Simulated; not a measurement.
# KCl: candidate structures, part 2 of 4

3 trial structures of KCl are relaxed, then compared.

DFT PBE, scalar-relativistic, plane waves, PAW. The steps go on from the part before.

## Step 6: Probe: one point at the start (candidate B)

Contents of input.yaml:

```yaml
crystal:
  lattice:
    - [3.839196, 0.0, 0.0]
    - [0.0, 3.839196, 0.0]
    - [0.0, 0.0, 3.839196]
  atoms:
    - { symbol: K, position: [0.0, 0.0, 0.0] }
    - { symbol: Cl, position: [0.5, 0.5, 0.5] }
basis:
  ecutwfc: 420
kpoints:
  mp_grid: { grid: [6, 6, 6] }
hamiltonian:
  xc: pbe
scf:
  occupations: { method: gaussian, width: 0.1 }
  lower_state_search: "off"
output:
  forces: true
  stress: true
  eigenvalues: true
```

Started as:

```bash
$ dft run input.yaml --threads 1 --pin off --max-ram 2560MiB --backend cpu --events-out ev --progress --plain --runs-dir out
```

Standard output, shortened:

```text
[...]
SCF converged after 6 iterations
Free energy (F): -2621.069903 eV
[...]
E sigma→0 (E₀):  -2621.069903 eV
Fermi energy:    4.535098 eV
[...]
--- Forces (eV/Å), atoms counted from 1 ---
  atom   1  K     -0.00000000    -0.00000000    -0.00000000
  atom   2  Cl     0.00000000     0.00000000    -0.00000000
[...]
--- Stress (GPa, compression-positive) ---
       -0.053387       0.000000       0.000000
        0.000000      -0.053387       0.000000
        0.000000       0.000000      -0.053387
  P = ⅓ Tr σ = -0.0534 GPa (-0.534 kbar)
--- Band table (eV; the first three rows and the last of 20) ---
  k-point 0: bands = ["-25.9216", "-10.4310", "-9.3085", "-9.3085", "-9.3085", "1.9326", "1.9326", "1.9326", "6.9327", "8.6953", "8.6953", "12.6913"]
[...]
```

It took 0.55 s on 1 thread of Intel Xeon 6975P-C (Granite Rapids), shared host; peak memory 0.31 GiB.

The probe gives pressure -0.1 GPa, largest force 0.00 eV/Å, gap on this mesh 4.80 eV.

## Step 7: Full relaxation (candidate B)

Edit input.yaml of step 6 so:

```diff
@@ -15,4 +15,3 @@
 scf:
-  occupations: { method: gaussian, width: 0.1 }
-  lower_state_search: "off"
+  occupations: { method: gaussian, width: 0.02 }
 output:
@@ -21 +20,6 @@
   eigenvalues: true
+relax:
+  adjacent_minimum: "off"
+  f_tol: 0.01
+  max_steps: 80
+  cell: { stress_tol: 0.05 }
```

Started as:

```bash
$ dft run input.yaml --threads 1 --pin off --max-ram 2560MiB --backend cpu --events-out ev --progress --plain --runs-dir out
```

Standard output, shortened:

```text
Warning: RAYON_NUM_THREADS=1 ignored (pool sized by the plan → 1); use --threads N
[...]
[... 4 set-up lines as earlier in the session ...]
[...]
Crystal: 2 atoms, lattice volume = 56.588 Å³
[...]
  F+E_penalty+E_count = -2621.06992094 eV   max|allowed force component| = 5.259e-31 eV/Å   (the final SCF, on the basis selected at the relaxed cell)
  cell:  # Å, volume = 56.5157 Å³
    - [3.8375710009298447, 1.2037062152420224e-35, -2.0061770254033706e-36]
    - [1.2037062152420224e-35, 3.8375710009298447, 0.0]
    - [-2.0061770254033706e-36, 0.0, 3.8375710009298447]
  atoms:
    - { symbol: K, position: [8.164864732597052e-39, 3.265945893038821e-38, 2.4494594197791153e-38] }
    - { symbol: Cl, position: [0.5, 0.5, 0.5] }
```

It took 1.6 s on 1 thread of Intel Xeon 6975P-C (Granite Rapids), shared host; peak memory 0.33 GiB.

Step by step:

| step | E - E(step 1) (eV/cell) | largest force component (eV/Å) | pressure (GPa) | volume (Å³) |
| --- | --- | --- | --- | --- |
| 1 | 0.0000 | 0.0000 | -0.05 | 56.59 |
| 2 | 0.0000 | 0.0000 | -0.03 | 56.52 |
| 3 | 0.0000 | 0.0000 | -0.03 | 56.52 |

Step 1 is the start. Step 3 repeats the geometry before it on a plane-wave basis chosen anew for that cell, so its energy need not be comparable with the rows above.

|  | before | after | change |
| --- | --- | --- | --- |
| a (Å) | 3.839 | 3.838 | 0.0 % |
| b (Å) | 3.839 | 3.838 | 0.0 % |
| c (Å) | 3.839 | 3.838 | 0.0 % |
| volume (Å³/atom) | 28.29 | 28.26 | -0.1 % |
| shortest distance (Å) | 3.325 | 3.323 | 0.0 % |
| space group (0.01 Å) | Pm-3m | Pm-3m | same |

The run keeps the 48 symmetry operations of the start, so it could not have lowered the symmetry.

## Step 8: Changing settings: symmetry.detect false, occupations.method methfessel_paxton, occupations.width 0.1

Contents of input.yaml:

```yaml
crystal:
  lattice:
    - [3.8375710009, 0.0, 0.0]
    - [0.0, 3.8375710009, 0.0]
    - [0.0, 0.0, 3.8375710009]
  atoms:
    - { symbol: K, position: [0.0, 0.0, 0.0] }
    - { symbol: Cl, position: [0.5, 0.5, 0.5] }
  symmetry: { detect: false }
basis:
  ecutwfc: 420
kpoints:
  mp_grid: { grid: [6, 6, 6] }
hamiltonian:
  xc: pbe
scf:
  occupations: { method: methfessel_paxton, width: 0.1 }
output:
  forces: true
  eigenvalues: true
  stress: true
```

Started as:

```bash
$ dft run input.yaml --threads 1 --pin off --max-ram 2560MiB --backend cpu --events-out ev --progress --plain --runs-dir out
```

Standard output:

```text
Warning: RAYON_NUM_THREADS=1 ignored (pool sized by the plan → 1); use --threads N
[... 9 set-up lines as earlier in the session ...]
Crystal: 2 atoms, lattice volume = 56.516 Å³
Basis set: ecut = 420 eV, 1141 PW (Γ), exchange–correlation on 54×54×54 points (8 copies of the dense FFT grid, shifted against one another)
Bands: 12, of which v1, the nominal top of the filled ones, is band 8 counted from 1 (7 counted from 0)
Symmetry: 1 space group operations
k-points: 112 of 216 (time reversal used)
[... 8 set-up lines as earlier in the session ...]
SCF iter   1: F=—  HF=-2621.070085 eV  |F-HF|=—  |Δ(HF+E_count)|=         —  Δρ=3.65e-4  dr2=1.18e-4  ethr=1.77e-3  ⟨swp⟩=6.2  Hψ=8470  notcnv=0
preconditioner: auto → none  [insulator: Δε(μ)=4.789 eV  Ē_g=15.243 eV  σ=0.100 eV  W_gap=1.00  n_scr=6 (ndim 8)  ℏωp=18.5 eV  f_vac=0.011  D(μ)=-0.00/eV (n_scr^D=0)  ε∞_Penn≈2.5]
SCF iter   2: F=—  HF=-2621.069917 eV  |F-HF|=—  |Δ(HF+E_count)|=   1.68e-4  S|Δr|=    0.00e0  Δρ=1.38e-4  dr2=1.27e-5  ethr=7.37e-7  ⟨swp⟩=2.4  Hψ=3211  notcnv=0
SCF iter   3: F=—  HF=-2621.069921 eV  |F-HF|=—  |Δ(HF+E_count)|=   3.92e-6  S|Δr|=    0.00e0  Δρ=7.07e-5  dr2=3.20e-6  ethr=7.94e-8  ⟨swp⟩=2.0  Hψ=2128  notcnv=0
SCF iter   4: F=—  HF=-2621.069921 eV  |F-HF|=—  |Δ(HF+E_count)|=   3.84e-7  S|Δr|=    0.00e0  Δρ=1.56e-5  dr2=1.36e-7  ethr=2.00e-8  ⟨swp⟩=2.0  Hψ=2120  notcnv=0
SCF iter   5: F=-2621.069921 eV  HF=-2621.069921 eV  |F-HF|=1.36e-8  |Δ(HF+E_count)|=   2.07e-7  S|Δr|=    0.00e0  Δρ=6.29e-6  dr2=2.62e-8  ethr=6.25e-10  ⟨swp⟩=5.2  Hψ=6269  notcnv=0
SCF 1 converged in 5 iterations: F = -2621.069921 eV  dr2 = 2.62e-8
SCF converged after 5 iterations
Stability not checked: this state was not tested for a lower state beside it, because cold or Methfessel-Paxton smearing, or corrected tetrahedra, fill the levels in a way that the test cannot read (fill_not_monotonic; see scf.lower_state_search)
Free energy (F): -2621.069921 eV
Harris-Foulkes:  -2621.069921 eV  (|F-HF|=1.36e-8)
Internal energy: -2621.069921 eV  (E = F + TS)
E sigma→0 (E₀):  -2621.069921 eV
Fermi energy:    4.547809 eV
Step filling:    the computed levels leave a gap of 4.8027 eV = 48.0 smearing widths at the electron count; against every level under it full and every level over it empty, smearing changes F+E_penalty+E_count by +1.67e-251 meV and its σ→0 estimate by -4.81e-249 meV
--- Per-component energies (eV) ---
  E_band       = -120.366315
  E_kinetic    = 415.711221
  E_local      = -760.506027  (includes V_loc(G=0)·N_el)
  E_nonlocal   = 40.989443
  E_hartree    = 248.546327
  E_xc         = -243.116710
  E_vxc        = -287.966967  (∫ρ·V_xc dr)
  E_paw        = -1441.109671  (= ΣΔE_a)
  E_vpaw       = -25.689436  (= ΣTr[D̂ρ^β])
  E_aug_tail   = 0.000086  (compensation charges beyond the density's cutoff)
  E_ewald      = -881.584590
  E_smearing   = 0.000000  (= −TS)
  E_closure    = 0.000000  (closes the sum)
  Σ components = -2621.069921   (vs F -2621.069921, Δ=0.00e0)
--- Forces (eV/Å), atoms counted from 1 ---
  atom   1  K      0.00000637     0.00000628     0.00000190
  atom   2  Cl     0.00000387     0.00000381     0.00000114
  max |Σ_I F_I| component: 1.02e-5 eV/Å
--- Stress (GPa, compression-positive) ---
       -0.029806      -0.000013      -0.000009
       -0.000013      -0.029830      -0.000000
       -0.000009      -0.000000      -0.029823
  P = ⅓ Tr σ = -0.0298 GPa (-0.298 kbar)
--- Band table (eV; the first three rows and the last of 112) ---
  k-point 0: bands = ["-25.9093", "-10.4232", "-9.2961", "-9.2960", "-9.2960", "1.9425", "1.9425", "1.9425", "6.9480", "8.7044", "8.7044", "12.7047"]
  k-point 1: bands = ["-25.9046", "-10.4666", "-9.2885", "-9.2885", "-9.2616", "1.4668", "1.9410", "1.9410", "7.5582", "8.9278", "9.2341", "12.6134"]
  k-point 2: bands = ["-25.8950", "-10.5548", "-9.2733", "-9.2733", "-9.1864", "0.7096", "1.9372", "1.9372", "8.8368", "9.5368", "10.2234", "12.5366"]
  k-point 111: bands = ["-25.8557", "-10.0235", "-9.4646", "-9.4646", "-9.4646", "0.8353", "0.8353", "0.8353", "10.9166", "10.9166", "10.9166", "11.9996"]
```

It took 2.7 s on 1 thread of Intel Xeon 6975P-C (Granite Rapids), shared host; peak memory 0.4 GiB.

```
    run     ending       energy change  pressure (GPa)  gap (eV)  force (eV/Å)  cycles   time
 step 7  converged                   0             0.0      4.80          0.00       -  1.6 s
variant  converged  0.0 meV/atom (σ→0)             0.0      4.80          0.00       5  2.7 s
```

The changed input (use of symmetry and smearing) leaves the energy the same to the digits printed.

## Step 9: Candidate C: FeS type (P4/nmm, No. 129)

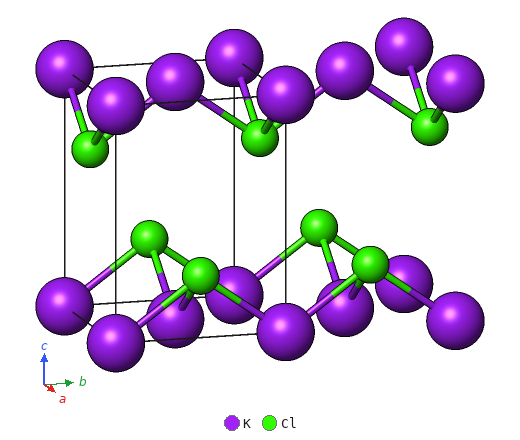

The start of candidate C, seen slightly off an axis (potassium purple, chlorine green); 1×2×1 cells, with atoms on the faces drawn twice.

```
CELL_PARAMETERS angstrom
4.53796 0.00000 0.00000
0.00000 4.53796 0.00000
0.00000 0.00000 6.21714
ATOMIC_POSITIONS crystal
K 0.00000 0.00000 0.00000
K 0.50000 0.50000 0.00000
Cl 0.00000 0.50000 0.26020
Cl 0.50000 0.00000 0.73980
```

## Step 10: A first look at the start (candidate C)

Contents of input.yaml:

```yaml
crystal:
  lattice:
    - [4.5379648925, 0.0, 0.0]
    - [0.0, 4.5379648925, 0.0]
    - [0.0, 0.0, 6.2171416118]
  atoms:
    - { symbol: K, position: [0.0, 0.0, 0.0] }
    - { symbol: K, position: [0.5, 0.5, 0.0] }
    - { symbol: Cl, position: [0.0, 0.5, 0.2602] }
    - { symbol: Cl, position: [0.5, 0.0, 0.7398] }
basis:
  ecutwfc: 420
kpoints:
  mp_grid: { grid: [4, 4, 4] }
hamiltonian:
  xc: pbe
scf:
  occupations: { method: gaussian, width: 0.1 }
  lower_state_search: "off"
output:
  forces: true
  stress: true
  eigenvalues: true
```

Started as:

```bash
$ dft run input.yaml --threads 1 --pin off --max-ram 2560MiB --backend cpu --events-out ev --progress --plain --runs-dir out
```

Standard output, shortened:

```text
Warning: RAYON_NUM_THREADS=1 ignored (pool sized by the plan → 1); use --threads N
[...]
[... 4 set-up lines as earlier in the session ...]
[...]
Crystal: 4 atoms, lattice volume = 128.030 Å³
[...]
--- Stress (GPa, compression-positive) ---
        9.640616       0.000000       0.000000
        0.000000       9.640616       0.000000
        0.000000       0.000000       3.193606
  P = ⅓ Tr σ = 7.4916 GPa (74.916 kbar)
--- Band table (eV; the first three rows and the last of 18) ---
  k-point 0: bands = ["-27.1956", "-26.9276", "-12.1811", "-11.5772", "-11.1610", "-11.1610", "-10.3722", "-10.2768", "-10.2768", "-9.8862", "-0.3389", "0.1156", "0.1825", "0.1825", "0.3758", "0.3758", "5.8270", "6.8771", "7.6706", "8.6903"]
[...]
```

Run time: 1.3 s. Hardware: 1 thread of Intel Xeon 6975P-C (Granite Rapids), shared host; peak memory 0.37 GiB.

Read-out: pressure 7.5 GPa, largest force 0.88 eV/Å, gap on this mesh 5.31 eV. With stress or forces this large, a rough relaxation on a coarse mesh goes ahead of the careful one.

[end of part 2 of 4]
